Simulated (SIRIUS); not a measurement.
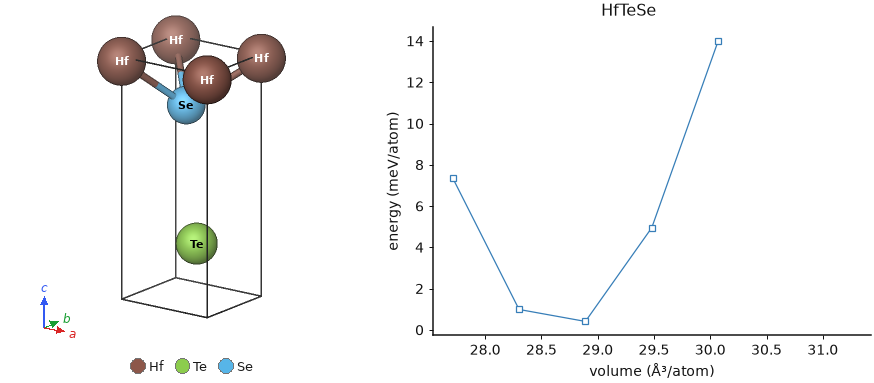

The figure shows the energy against volume for HfTeSe, space group P3m1 (No. 156). The conventional cell is drawn beside the plot.

Structure:
```cif
data_structure
_symmetry_space_group_name_H-M 'P 1'
_symmetry_Int_Tables_number 1
_cell_length_a 3.8840
_cell_length_b 3.8840
_cell_length_c 6.7696
_cell_angle_alpha 90.000
_cell_angle_beta 90.000
_cell_angle_gamma 120.000
_cell_volume 88.44
loop_
_atom_site_label
_atom_site_type_symbol
_atom_site_fract_x
_atom_site_fract_y
_atom_site_fract_z
_atom_site_occupancy
Hf1 Hf 0.00000 0.00000 0.98177 1
Te1 Te 0.66667 0.33333 0.25072 1
Se1 Se 0.33333 0.66667 0.76752 1
```

Calculation (SIRIUS 7.12.0): all-electron LAPW DFT, no spin polarisation; energies at scaled volumes of the given cell, shape and fractions fixed, counted from the fit's minimum, third-order Birch-Murnaghan fit. Level: PBEsol.

- k mesh: 8×8×4
- occupations: Fermi–Dirac
- smearing width: 0.05 eV
- potentials: all electron FP LAPW
- program settings: basis apw+lo standard, gk cutoff 3.64 1/bohr, pw cutoff 20 1/bohr

The points at volume 30.66 Å³/atom and 31.25 Å³/atom are left out of the plot. What values does the calculation give there?

```tsv
volume (Å³/atom)	energy (meV/atom)
30.66	27.31
31.25	44.27
```

Limits of the calculation: shape and atomic fractions are frozen while scaling, which makes layered, chain and framework solids too stiff.

Timing: the PBEsol equation of state behind this (3 atoms in its input) needed 36 min (wall time) on one thread of Arm Neoverse V1. The host was shared with other jobs, which can slow a run.
